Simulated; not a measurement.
# ZrAl3N4: one candidate of a structure search, part 3 of 4

Where does this trial cell of ZrAl3N4 go when cell and atoms are let free?

DFT PBE, scalar-relativistic, plane waves, PAW.

### Step 5. Relaxation on the finer mesh

The end of the coarse run is made exact in the group found at a tolerance of 0.06 Å and reduced to its primitive cell.

input.yaml

```yaml
crystal:
  lattice:
    - [3.0364762305, -4.2408298975, 0.0]
    - [3.0364762305, 4.2408298975, 0.0]
    - [0.0, 0.0, 2.9729298141]
  atoms:
    - { symbol: Zr, position: [0.0, 0.0, 0.5] }
    - { symbol: Al, position: [0.0, 0.5, 0.0] }
    - { symbol: Al, position: [0.5, 0.5, 0.5] }
    - { symbol: Al, position: [0.5, 0.0, 0.0] }
    - { symbol: "N", position: [0.2747027427, 0.2747027427, 0.0] }
    - { symbol: "N", position: [0.2605540652, 0.7394459348, 0.5] }
    - { symbol: "N", position: [0.7394459348, 0.2605540652, 0.5] }
    - { symbol: "N", position: [0.7252972573, 0.7252972573, 0.0] }
basis:
  ecutwfc: 420
kpoints:
  mp_grid: { grid: [8, 8, 12] }
hamiltonian:
  xc: pbe
scf:
  occupations: { method: gaussian, width: 0.1 }
output:
  forces: true
  stress: true
  eigenvalues: true
  write_density: true
  write_potential: true
  elf: true
  volumetric_format: npy
relax:
  adjacent_minimum: "off"
  f_tol: 0.01
  max_steps: 80
  cell: { stress_tol: 0.05 }
```

Started as:

```bash
$ dft run input.yaml --threads 1 --pin off --max-ram 2560MiB --backend cpu --events-out ev --progress --plain --runs-dir out
```

The program printed:

```text
Warning: RAYON_NUM_THREADS=1 ignored (pool sized by the plan → 1); use --threads N
[... 10 set-up lines as earlier in the session ...]
Crystal: 8 atoms, lattice volume = 76.566 Å³
Basis set: ecut = 420 eV, 1465 PW (Γ), exchange–correlation on 72×72×40 points (8 copies of the dense FFT grid, shifted against one another)
Bands: 29, of which v1, the nominal top of the filled ones, is band 21 counted from 1 (20 counted from 0)
[... 1 set-up line as earlier in the session ...]
Space group: Cmmm (ITA 65), of the structure as read, at distance tolerance 4.2e-5 Å
k-points: 147 of 768
[... 10 set-up lines as earlier in the session ...]
SCF iter   1: F=—  HF=-7341.068324 eV  |F-HF|=—  |Δ(HF+E_count)|=         —  Δρ=8.49e-3  dr2=1.34e-1  ethr=1.77e-3  ⟨swp⟩=8.1  Hψ=23331  notcnv=0  defer=10
preconditioner: auto → Kerker (q_TF=auto, 2.459 Å⁻¹)  [metal: Δε(μ)=0.025 eV  Ē_g=11.871 eV  σ=0.100 eV  W_gap=0.14  n_scr=14 (ndim 8)  ℏωp=24.4 eV  f_vac=0.000  D(μ)=0.91/eV (n_scr^D=4)]
SCF iter   2: F=—  HF=-7341.044688 eV  |F-HF|=—  |Δ(HF+E_count)|=   2.36e-2  Δρ=4.72e-3  dr2=4.51e-2  ethr=3.28e-4  ⟨swp⟩=1.1  Hψ=5452  notcnv=0  defer=23
SCF iter   3: F=—  HF=-7341.032402 eV  |F-HF|=—  |Δ(HF+E_count)|=   1.23e-2  Δρ=1.69e-3  dr2=5.50e-3  ethr=1.10e-4  ⟨swp⟩=2.5  Hψ=5837  notcnv=0  defer=23
SCF iter   4: F=—  HF=-7341.030831 eV  |F-HF|=—  |Δ(HF+E_count)|=   1.57e-3  Δρ=6.51e-4  dr2=3.88e-4  ethr=1.34e-5  ⟨swp⟩=2.1  Hψ=5303  notcnv=0  defer=23
SCF iter   5: F=—  HF=-7341.030699 eV  |F-HF|=—  |Δ(HF+E_count)|=   1.32e-4  Δρ=1.88e-4  dr2=3.97e-5  ethr=9.47e-7  ⟨swp⟩=2.4  Hψ=6602  notcnv=0  defer=23
SCF iter   6: F=—  HF=-7341.030755 eV  |F-HF|=—  |Δ(HF+E_count)|=   5.54e-5  Δρ=9.18e-5  dr2=5.96e-6  ethr=9.68e-8  ⟨swp⟩=2.0  Hψ=6163  notcnv=0  defer=324
SCF iter   7: F=—  HF=-7341.030753 eV  |F-HF|=—  |Δ(HF+E_count)|=   1.54e-6  Δρ=1.50e-5  dr2=2.45e-7  ethr=1.45e-8  ⟨swp⟩=2.0  Hψ=6156  notcnv=0  defer=329
SCF iter   8: F=-7341.030753 eV  HF=-7341.030753 eV  |F-HF|=6.63e-9  |Δ(HF+E_count)|=   4.36e-8  Δρ=3.02e-6  dr2=1.05e-8  ethr=2.44e-10  ⟨swp⟩=14.0  Hψ=27775  notcnv=0
SCF 1 converged in 8 iterations: F = -7341.030753 eV  dr2 = 1.05e-8
relax step   1: F+E_penalty+E_count = -7341.03075295 eV  Δ(F+E_penalty+E_count) = +0.000e0 eV  max|allowed force component| = 1.402e-1 eV/Å  Δτ_max = 0.0000 Å  P = +0.124 GPa  Ω = 76.566 Å³  (8 SCF iters, dr2 threshold 1.00e-7 eV, accepted)
Crystal: 8 atoms, lattice volume = 76.612 Å³
Basis set: ecut = 420 eV, 1469 PW (Γ), exchange–correlation on 72×72×40 points (8 copies of the dense FFT grid, shifted against one another)
[... 2 set-up lines as earlier in the session ...]
iter 1 solved again at ethr=2.46e-6 eV; its pass at ethr=3.10e-3 eV (dr2=1.01e-3 eV) is discarded
SCF iter   1: F=—  HF=-7341.033163 eV  |F-HF|=—  |Δ(HF+E_count)|=         —  Δρ=1.35e-3  dr2=1.08e-3  ethr=2.46e-6  ⟨swp⟩=2.0  Hψ=22960  notcnv=0
preconditioner: auto → Kerker (q_TF=auto, 2.458 Å⁻¹)  [metal: Δε(μ)=0.056 eV  Ē_g=11.932 eV  σ=0.100 eV  W_gap=0.29  n_scr=14 (ndim 8)  ℏωp=24.4 eV  f_vac=0.000  D(μ)=1.07/eV (n_scr^D=6)]
SCF iter   2: F=—  HF=-7341.032967 eV  |F-HF|=—  |Δ(HF+E_count)|=   1.96e-4  Δρ=7.83e-4  dr2=4.02e-4  ethr=2.46e-6  ⟨swp⟩=1.0  Hψ=4263  notcnv=0
SCF iter   3: F=—  HF=-7341.032969 eV  |F-HF|=—  |Δ(HF+E_count)|=   2.01e-6  Δρ=1.22e-4  dr2=1.58e-5  ethr=9.81e-7  ⟨swp⟩=2.2  Hψ=7249  notcnv=0
SCF iter   4: F=—  HF=-7341.032965 eV  |F-HF|=—  |Δ(HF+E_count)|=   3.34e-6  Δρ=5.78e-5  dr2=2.39e-6  ethr=3.85e-8  ⟨swp⟩=2.4  Hψ=6002  notcnv=0
SCF iter   5: F=-7341.032965 eV  HF=-7341.032965 eV  |F-HF|=5.36e-8  |Δ(HF+E_count)|=   6.34e-7  Δρ=1.20e-5  dr2=1.21e-7  ethr=1.95e-9  ⟨swp⟩=10.1  Hψ=28577  notcnv=0
SCF 2 converged in 5 iterations: F = -7341.032965 eV  dr2 = 1.21e-7
relax step   2: F+E_penalty+E_count = -7341.03296475 eV  Δ(F+E_penalty+E_count) = -2.212e-3 eV  max|allowed force component| = 6.607e-2 eV/Å  Δτ_max = 0.0047 Å  P = -0.037 GPa  Ω = 76.612 Å³  energy of the carried Pulay correction = -1.386e-4 eV  (5 SCF iters, dr2 threshold 8.00e-7 eV, accepted)
Crystal: 8 atoms, lattice volume = 76.619 Å³
iter 1 solved again at ethr=3.49e-7 eV; its pass at ethr=3.10e-3 eV (dr2=1.43e-4 eV) is discarded
SCF iter   1: F=—  HF=-7341.034641 eV  |F-HF|=—  |Δ(HF+E_count)|=         —  Δρ=5.15e-4  dr2=1.73e-4  ethr=3.49e-7  ⟨swp⟩=2.4  Hψ=21986  notcnv=0
preconditioner: auto → Kerker (q_TF=auto, 2.458 Å⁻¹)  [metal: Δε(μ)=0.034 eV  Ē_g=11.933 eV  σ=0.100 eV  W_gap=0.19  n_scr=14 (ndim 8)  ℏωp=24.4 eV  f_vac=0.000  D(μ)=1.13/eV (n_scr^D=6)]
SCF iter   2: F=—  HF=-7341.034706 eV  |F-HF|=—  |Δ(HF+E_count)|=   6.57e-5  Δρ=2.84e-4  dr2=6.00e-5  ethr=3.49e-7  ⟨swp⟩=1.0  Hψ=4263  notcnv=0
SCF iter   3: F=—  HF=-7341.034687 eV  |F-HF|=—  |Δ(HF+E_count)|=   1.91e-5  Δρ=7.06e-5  dr2=4.53e-6  ethr=1.46e-7  ⟨swp⟩=2.9  Hψ=7167  notcnv=0
SCF iter   4: F=-7341.034686 eV  HF=-7341.034686 eV  |F-HF|=1.09e-7  |Δ(HF+E_count)|=   1.06e-6  Δρ=2.56e-5  dr2=3.78e-7  ethr=1.95e-9  ⟨swp⟩=10.3  Hψ=29007  notcnv=0
SCF 3 converged in 4 iterations: F = -7341.034686 eV  dr2 = 3.78e-7
relax step   3: F+E_penalty+E_count = -7341.03468613 eV  Δ(F+E_penalty+E_count) = -1.721e-3 eV  max|allowed force component| = 1.976e-2 eV/Å  Δτ_max = 0.0016 Å  P = -0.054 GPa  Ω = 76.619 Å³  energy of the carried Pulay correction = -1.605e-4 eV  (4 SCF iters, dr2 threshold 8.00e-7 eV, accepted)
Crystal: 8 atoms, lattice volume = 76.606 Å³
iter 1 solved again at ethr=5.85e-8 eV; its pass at ethr=3.10e-3 eV (dr2=2.40e-5 eV) is discarded
SCF iter   1: F=—  HF=-7341.034733 eV  |F-HF|=—  |Δ(HF+E_count)|=         —  Δρ=2.00e-4  dr2=2.69e-5  ethr=5.85e-8  ⟨swp⟩=2.0  Hψ=21473  notcnv=0
preconditioner: auto → Kerker (q_TF=auto, 2.458 Å⁻¹)  [metal: Δε(μ)=0.027 eV  Ē_g=11.934 eV  σ=0.100 eV  W_gap=0.15  n_scr=14 (ndim 8)  ℏωp=24.4 eV  f_vac=0.000  D(μ)=1.10/eV (n_scr^D=6)]
SCF iter   2: F=—  HF=-7341.034828 eV  |F-HF|=—  |Δ(HF+E_count)|=   9.45e-5  Δρ=1.13e-4  dr2=9.19e-6  ethr=5.85e-8  ⟨swp⟩=1.2  Hψ=4625  notcnv=0
SCF iter   3: F=—  HF=-7341.034824 eV  |F-HF|=—  |Δ(HF+E_count)|=   3.40e-6  Δρ=2.44e-5  dr2=3.91e-7  ethr=2.24e-8  ⟨swp⟩=2.7  Hψ=7205  notcnv=0
SCF iter   4: F=-7341.034824 eV  HF=-7341.034824 eV  |F-HF|=9.05e-9  |Δ(HF+E_count)|=   7.33e-8  Δρ=8.41e-6  dr2=3.82e-8  ethr=5.92e-10  ⟨swp⟩=9.2  Hψ=24688  notcnv=0
SCF 4 converged in 4 iterations: F = -7341.034824 eV  dr2 = 3.82e-8
relax step   4: F+E_penalty+E_count = -7341.03482426 eV  Δ(F+E_penalty+E_count) = -1.381e-4 eV  max|allowed force component| = 4.901e-3 eV/Å  Δτ_max = 0.0009 Å  P = -0.007 GPa  Ω = 76.606 Å³  energy of the carried Pulay correction = -1.203e-4 eV  (4 SCF iters, dr2 threshold 2.43e-7 eV, accepted)
Crystal: 8 atoms, lattice volume = 76.603 Å³
iter 1 solved again at ethr=6.73e-9 eV; its pass at ethr=3.10e-3 eV (dr2=2.76e-6 eV) is discarded
SCF iter   1: F=—  HF=-7341.034748 eV  |F-HF|=—  |Δ(HF+E_count)|=         —  Δρ=7.64e-5  dr2=3.27e-6  ethr=6.73e-9  ⟨swp⟩=2.0  Hψ=21467  notcnv=0
SCF iter   2: F=—  HF=-7341.034847 eV  |F-HF|=—  |Δ(HF+E_count)|=   9.97e-5  Δρ=4.45e-5  dr2=1.17e-6  ethr=6.73e-9  ⟨swp⟩=2.2  Hψ=6082  notcnv=0
SCF iter   3: F=—  HF=-7341.034847 eV  |F-HF|=—  |Δ(HF+E_count)|=   3.90e-7  Δρ=9.04e-6  dr2=5.32e-8  ethr=2.86e-9  ⟨swp⟩=2.4  Hψ=6682  notcnv=0
SCF iter   4: F=-7341.034847 eV  HF=-7341.034847 eV  |F-HF|=4.55e-10  |Δ(HF+E_count)|=   9.57e-9  Δρ=3.30e-6  dr2=5.02e-9  ethr=5.33e-11  ⟨swp⟩=7.1  Hψ=20956  notcnv=0
SCF 5 converged in 4 iterations: F = -7341.034847 eV  dr2 = 5.02e-9
relax step   5: F+E_penalty+E_count = -7341.03484705 eV  Δ(F+E_penalty+E_count) = -2.279e-5 eV  max|allowed force component| = 7.356e-4 eV/Å  Δτ_max = 0.0004 Å  P = +0.001 GPa  Ω = 76.603 Å³  energy of the carried Pulay correction = -1.113e-4 eV  (4 SCF iters, dr2 threshold 2.19e-8 eV, accepted)
Initial wavefunctions: pseudopotential atomic-orbital guess (no wavefunctions were taken with the density)
iter 1 solved again at ethr=3.05e-8 eV; its pass at ethr=3.10e-3 eV (dr2=1.25e-5 eV) is discarded
SCF iter   1: F=—  HF=-7341.034968 eV  |F-HF|=—  |Δ(HF+E_count)|=         —  Δρ=3.16e-5  dr2=8.39e-8  ethr=3.05e-8  ⟨swp⟩=3.1  Hψ=35217  notcnv=0
preconditioner: auto → Kerker (q_TF=auto, 2.458 Å⁻¹)  [metal: Δε(μ)=0.027 eV  Ē_g=11.934 eV  σ=0.100 eV  W_gap=0.15  n_scr=14 (ndim 8)  ℏωp=24.4 eV  f_vac=0.000  D(μ)=1.09/eV (n_scr^D=6)]
SCF iter   2: F=—  HF=-7341.035068 eV  |F-HF|=—  |Δ(HF+E_count)|=   1.01e-4  Δρ=1.65e-5  dr2=2.07e-8  ethr=2.05e-10  ⟨swp⟩=2.0  Hψ=7128  notcnv=0
SCF iter   3: F=—  HF=-7341.035068 eV  |F-HF|=—  |Δ(HF+E_count)|=   1.26e-7  Δρ=2.76e-6  dr2=2.34e-9  ethr=5.04e-11  ⟨swp⟩=2.0  Hψ=6696  notcnv=0
SCF iter   4: F=—  HF=-7341.035068 eV  |F-HF|=—  |Δ(HF+E_count)|=   2.04e-9  Δρ=6.94e-7  dr2=2.23e-10  ethr=5.70e-12  ⟨swp⟩=2.0  Hψ=6086  notcnv=0
SCF iter   5: F=-7341.035068 eV  HF=-7341.035068 eV  |F-HF|=1.00e-11  |Δ(HF+E_count)|=  1.18e-10  Δρ=3.45e-7  dr2=7.53e-11  ethr=1.00e-12  ⟨swp⟩=6.8  Hψ=19063  notcnv=0
SCF 6 converged in 5 iterations: F = -7341.035068 eV  dr2 = 7.53e-11
relax step   6: F+E_penalty+E_count = -7341.03506844 eV  Δ(F+E_penalty+E_count) = -2.214e-4 eV  max|allowed force component| = 6.979e-4 eV/Å  Δτ_max = 0.0000 Å  P = +0.005 GPa  Ω = 76.603 Å³  stress off target by 5.86e-2 GPa  SCF on the basis re-selected at this cell (its energy is not comparable with the rows above)  (5 SCF iters)
basis re-selected at this cell: Δ(F+E_penalty+E_count) = -2.214e-4 eV, ΔP = +0.004 GPa vs the last step (what re-selecting the basis moved, of the pressure what is left beyond the Pulay correction that the steps carried, after the strain that the cell walked since its last selection, with what the two solves' SCF thresholds leave and, on support functions, any second-order correction that the steps lacked; it is no measure of the basis error at this ecutwfc). This SCF's stress stands 5.86e-2 GPa from its target on what of the cell is left free (relax.cell.stress_tol is 5.00e-2 GPa) and its largest allowed force component is 6.98e-4 eV/Å (relax.f_tol is 1.00e-2 eV/Å): not within both, so this SCF does not close the relaxation
iter 1 solved again at ethr=3.73e-9 eV; its pass at ethr=3.10e-3 eV (dr2=1.53e-6 eV) is discarded
SCF iter   1: F=—  HF=-7341.034972 eV  |F-HF|=—  |Δ(HF+E_count)|=         —  Δρ=6.18e-5  dr2=1.92e-6  ethr=3.73e-9  ⟨swp⟩=2.1  Hψ=21472  notcnv=0
preconditioner: auto → Kerker (q_TF=auto, 2.458 Å⁻¹)  [metal: Δε(μ)=0.026 eV  Ē_g=11.934 eV  σ=0.100 eV  W_gap=0.14  n_scr=14 (ndim 8)  ℏωp=24.4 eV  f_vac=0.000  D(μ)=1.09/eV (n_scr^D=6)]
SCF iter   2: F=—  HF=-7341.035072 eV  |F-HF|=—  |Δ(HF+E_count)|=   9.98e-5  Δρ=3.50e-5  dr2=6.61e-7  ethr=3.73e-9  ⟨swp⟩=2.0  Hψ=6553  notcnv=0
SCF iter   3: F=—  HF=-7341.035072 eV  |F-HF|=—  |Δ(HF+E_count)|=   2.26e-7  Δρ=8.37e-6  dr2=4.76e-8  ethr=1.61e-9  ⟨swp⟩=2.0  Hψ=6629  notcnv=0
SCF iter   4: F=-7341.035072 eV  HF=-7341.035072 eV  |F-HF|=2.01e-10  |Δ(HF+E_count)|=   1.00e-8  Δρ=2.90e-6  dr2=3.10e-9  ethr=2.10e-11  ⟨swp⟩=7.0  Hψ=20769  notcnv=0
SCF 7 converged in 4 iterations: F = -7341.035072 eV  dr2 = 3.10e-9
relax step   7: F+E_penalty+E_count = -7341.03507171 eV  Δ(F+E_penalty+E_count) = -3.276e-6 eV  max|allowed force component| = 1.090e-4 eV/Å  Δτ_max = 0.0002 Å  P = +0.004 GPa  Ω = 76.603 Å³  energy of the carried Pulay correction = -2.018e-6 eV  (4 SCF iters, dr2 threshold 8.60e-9 eV, accepted)
iter 1 solved again at ethr=3.07e-8 eV; its pass at ethr=3.10e-3 eV (dr2=1.26e-5 eV) is discarded
SCF iter   1: F=—  HF=-7341.034972 eV  |F-HF|=—  |Δ(HF+E_count)|=         —  Δρ=5.85e-6  dr2=1.50e-8  ethr=3.07e-8  ⟨swp⟩=3.1  Hψ=35203  notcnv=0
SCF iter   2: F=—  HF=-7341.035072 eV  |F-HF|=—  |Δ(HF+E_count)|=   1.00e-4  Δρ=2.14e-6  dr2=2.21e-9  ethr=3.66e-11  ⟨swp⟩=2.7  Hψ=7980  notcnv=0
SCF iter   3: F=—  HF=-7341.035072 eV  |F-HF|=—  |Δ(HF+E_count)|=  1.00e-10  Δρ=1.24e-6  dr2=7.13e-10  ethr=5.38e-12  ⟨swp⟩=2.0  Hψ=6284  notcnv=0
SCF iter   4: F=-7341.035072 eV  HF=-7341.035072 eV  |F-HF|=1.09e-11  |Δ(HF+E_count)|=  1.96e-10  Δρ=3.02e-7  dr2=6.63e-11  ethr=1.00e-12  ⟨swp⟩=5.9  Hψ=22166  notcnv=0
SCF 8 converged in 4 iterations: F = -7341.035072 eV  dr2 = 6.63e-11
relax step   8: F+E_penalty+E_count = -7341.03507246 eV  Δ(F+E_penalty+E_count) = -7.481e-7 eV  max|allowed force component| = 9.094e-5 eV/Å  Δτ_max = 0.0000 Å  P = +0.004 GPa  Ω = 76.603 Å³  stress off target by 5.44e-3 GPa  SCF on the basis re-selected at this cell (its energy is not comparable with the rows above)  (4 SCF iters)
basis re-selected at this cell: Δ(F+E_penalty+E_count) = -7.481e-7 eV, ΔP = +0.000 GPa vs the last step (what re-selecting the basis moved, of the pressure what is left beyond the Pulay correction that the steps carried, after the strain that the cell walked since its last selection, with what the two solves' SCF thresholds leave and, on support functions, any second-order correction that the steps lacked; it is no measure of the basis error at this ecutwfc). This SCF's stress stands 5.44e-3 GPa from its target on what of the cell is left free (relax.cell.stress_tol is 5.00e-2 GPa) and its largest allowed force component is 9.09e-5 eV/Å (relax.f_tol is 1.00e-2 eV/Å): within both
SCF converged after 4 iterations
Free energy (F): -7341.035072 eV
Harris-Foulkes:  -7341.035072 eV  (|F-HF|=1.09e-11)
Internal energy: -7341.029627 eV  (E = F + TS)
E sigma→0 (E₀):  -7341.032350 eV
Entropy (-TS):   -0.005446 eV (-0.681 meV/atom)
Fermi energy:    14.621297 eV
--- Per-component energies (eV) ---
  E_band       = 60.498728
  E_kinetic    = 950.597049
  E_local      = -1402.249740  (includes V_loc(G=0)·N_el)
  E_nonlocal   = 284.936468
  E_hartree    = 495.544521
  E_xc         = -531.762424
  E_vxc        = -597.848393  (∫ρ·V_xc dr)
  E_paw        = -4863.727486  (= ΣΔE_a)
  E_vpaw       = -166.026021  (= ΣTr[D̂ρ^β])
  E_aug_tail   = 0.000404  (compensation charges beyond the density's cutoff)
  E_ewald      = -2274.368419
  E_smearing   = -0.005446  (= −TS)
  E_closure    = 0.000000  (closes the sum)
  Σ components = -7341.035072   (vs F -7341.035072, Δ=0.00e0)
--- Forces (eV/Å), atoms counted from 1 ---
  atom   1  Zr     0.00000000     0.00000000     0.00000000
  atom   2  Al     0.00000000     0.00000000     0.00000000
  atom   3  Al     0.00000000     0.00000000     0.00000000
  atom   4  Al    -0.00000000     0.00000000     0.00000000
  atom   5  N      0.00007615     0.00000000     0.00000000
  atom   6  N      0.00000000    -0.00009094     0.00000000
  atom   7  N     -0.00000000     0.00009094     0.00000000
  atom   8  N     -0.00007615     0.00000000    -0.00000000
  max |Σ_I F_I| component: 1.36e-20 eV/Å
--- Stress (GPa, compression-positive) ---
        0.005436      -0.000000       0.000000
       -0.000000       0.001522      -0.000000
        0.000000      -0.000000       0.004528
  P = ⅓ Tr σ = 0.0038 GPa (0.038 kbar)
--- Band table (eV; the first three rows and the last of 147) ---
  k-point 0: bands = ["-34.9516", "-13.4400", "-13.3268", "-12.5151", "-4.2078", "-1.5843", "-1.2543", "-0.9212", "3.8626", "5.8282", "6.4349", "9.5555", "9.6566", "9.8259", "10.1307", "10.7641", "10.9165", "11.8904", "11.9502", "11.9820", "12.9215", "15.1111", "16.4710", "17.1289", "17.2711", "17.8446", "18.9078", "19.4914", "20.2397"]
  k-point 1: bands = ["-34.9432", "-13.4299", "-13.3086", "-12.6042", "-4.1157", "-1.5336", "-1.2154", "-0.9325", "3.9594", "5.9550", "6.4900", "9.1872", "9.3571", "9.7209", "10.2495", "10.3252", "10.8396", "11.4740", "11.7768", "11.9605", "13.3194", "15.4690", "16.4347", "16.7676", "17.9418", "18.0451", "19.2963", "19.5481", "20.1182"]
  k-point 2: bands = ["-34.9204", "-13.4021", "-13.2585", "-12.8406", "-3.8496", "-1.3887", "-1.1189", "-0.9670", "4.2463", "6.2855", "6.6525", "8.2418", "8.8462", "9.3373", "9.5669", "10.3969", "10.5797", "10.6266", "11.4349", "11.7396", "14.1916", "16.1787", "16.3306", "16.4302", "18.3238", "19.3766", "19.6107", "19.7486", "19.7786"]
  k-point 146: bands = ["-34.8253", "-13.7167", "-13.2983", "-13.0472", "-1.4164", "-1.2977", "-1.2058", "-1.1939", "4.0479", "5.4555", "6.0612", "6.4053", "9.2820", "9.6248", "9.7434", "9.8993", "10.0290", "10.3142", "10.4057", "10.9344", "13.4662", "13.8632", "14.9288", "16.8806", "18.0500", "18.4597", "20.8483", "20.9762", "21.3392"]
--- Relaxed structure (6 steps of the walk, 6 accepted, 2 SCFs on fresh bases) ---
  F+E_penalty+E_count = -7341.03507246 eV   max|allowed force component| = 9.094e-5 eV/Å   (the final SCF, on the basis selected at the relaxed cell)
  cell:  # Å, volume = 76.6035 Å³
    - [3.0517933159345905, -4.229200607627419, -2.255825288338681e-33]
    - [3.0517933159345905, 4.229200607627419, 5.230748551692132e-35]
    - [-9.438632161297874e-34, 8.09029942740901e-34, 2.9675984020279427]
  atoms:
    - { symbol: Zr, position: [1.1818796550822947e-20, -7.355554909099726e-21, 0.5000000000000001] }
    - { symbol: Al, position: [-5.551115123125783e-17, 0.5, -2.2537790223922424e-35] }
    - { symbol: Al, position: [0.5, 0.5, 0.5000000000000001] }
    - { symbol: Al, position: [0.5, -5.551115123125783e-17, -3.91761925326486e-35] }
    - { symbol: N, position: [0.2758608637468217, 0.2758608637468217, -4.5185704527162535e-35] }
    - { symbol: N, position: [0.25995495653201617, 0.7400450434679838, 0.5000000000000001] }
    - { symbol: N, position: [0.7400450434679838, 0.25995495653201617, 0.5000000000000001] }
    - { symbol: N, position: [0.7241391362531785, 0.7241391362531785, 5.198675504669059e-35] }
```

It took 5.4 min on 1 thread of Intel Xeon at 2.50GHz (Skylake/Cascade Lake), shared host; peak memory 0.57 GiB.

Relaxation path:

| step | E - E(step 1) (eV/cell) | largest force component (eV/Å) | pressure (GPa) | volume (Å³) |
| --- | --- | --- | --- | --- |
| 1 | 0.0000 | 0.1402 | 0.12 | 76.57 |
| 2 | -0.0022 | 0.0661 | -0.04 | 76.61 |
| 3 | -0.0039 | 0.0198 | -0.05 | 76.62 |
| 4 | -0.0041 | 0.0049 | -0.01 | 76.61 |
| 5 | -0.0041 | 0.0007 | 0.00 | 76.60 |
| 6 | -0.0043 | 0.0007 | 0.01 | 76.60 |
| 7 | -0.0043 | 0.0001 | 0.00 | 76.60 |
| 8 | -0.0043 | 0.0001 | 0.00 | 76.60 |

Step 1 is the start. Steps 6, 8 each repeat the geometry before them on a plane-wave basis chosen anew, so the energy can jump there without any move.

Lengths and angles in the start's conventional setting:

|  | before | after | change |
| --- | --- | --- | --- |
| a (Å) | 6.073 | 6.104 | +0.5 % |
| b (Å) | 8.482 | 8.458 | -0.3 % |
| c (Å) | 2.973 | 2.968 | -0.2 % |
| volume (Å³/atom) | 9.57 | 9.58 | 0.0 % |
| shortest distance (Å) | 2.020 | 2.018 | -0.1 % |
| space group (0.01 Å) | Cmmm | Cmmm | same |

Forces and stress were held to the start's 8 operations: a distortion of lower symmetry was not tested.

Axes a, b and c in the maps are those of this run's conventional cell (a, b, c = 6.104, 8.458, 2.968 Å).

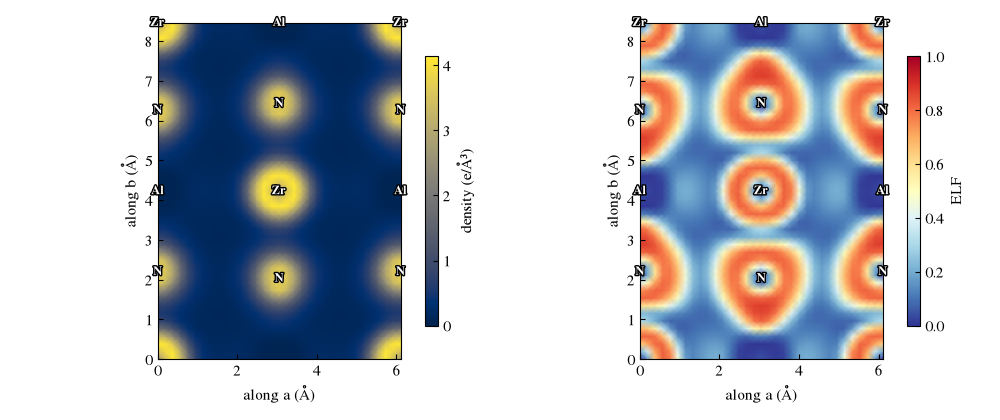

Density (left) and ELF (right) in a lattice plane of the grid's cell (edges 6.10 and 8.46 Å, at 0.500 of the third edge), which holds Zr and Al and N. Only atoms in the plane are labelled. Both are smooth fields of the valence electrons: close to the nuclei they are not physical.

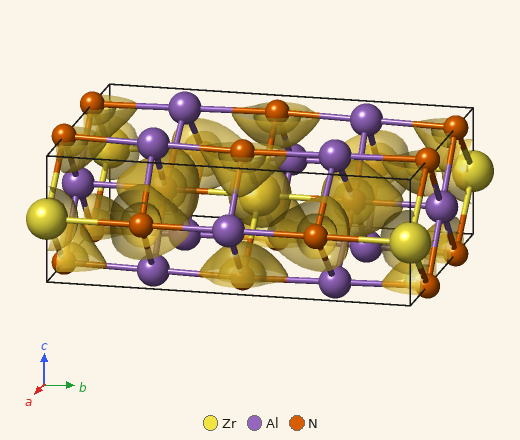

Surface of ELF = 0.76, drawn in one cell.

Maxima of ELF outside the ion cores: 0.88 on the N–Al line, 0.7 Å from N; 0.82 in the shell around N, 0.7 Å from N.

[end of part 3 of 4]
